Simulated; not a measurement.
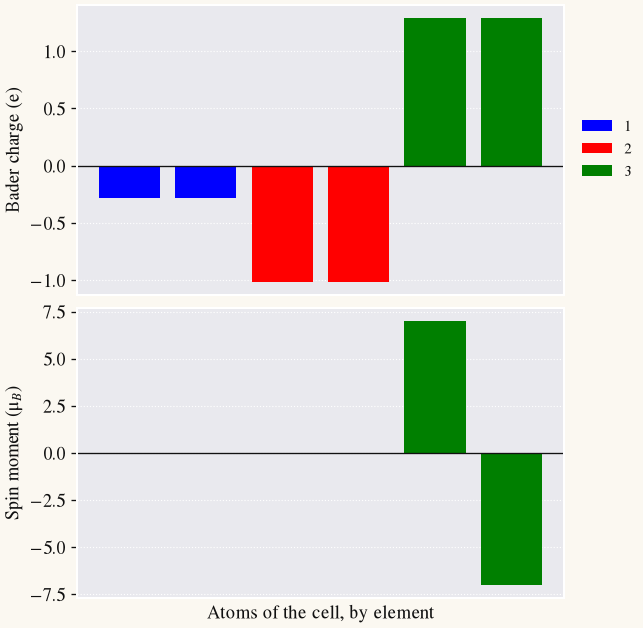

Bader charges of the atoms (positive: electrons lost), with their spin moments below.

The material is EuAgAs, space group P6_3/mmc, 6 atoms in the cell, a database entry, rescaled.

DFT with PBE, PAW plane waves, Ueff = 5.52 eV on Eu f, spin-polarised, 5×5×3 k mesh, 420 eV cutoff, Fermi-Dirac smearing of 0.049 eV.

> Which number is which element?

1 is Ag; 2 is As; 3 is Eu. The Bader charges are Eu +1.29 e, Ag −0.28 e and As −1.01 e.

Spin-orbit coupling is left out, which matters for Eu.

The run behind this (6 atoms in its input) took 1.8 min of wall time on one thread (processor not recorded). The program was a development build.
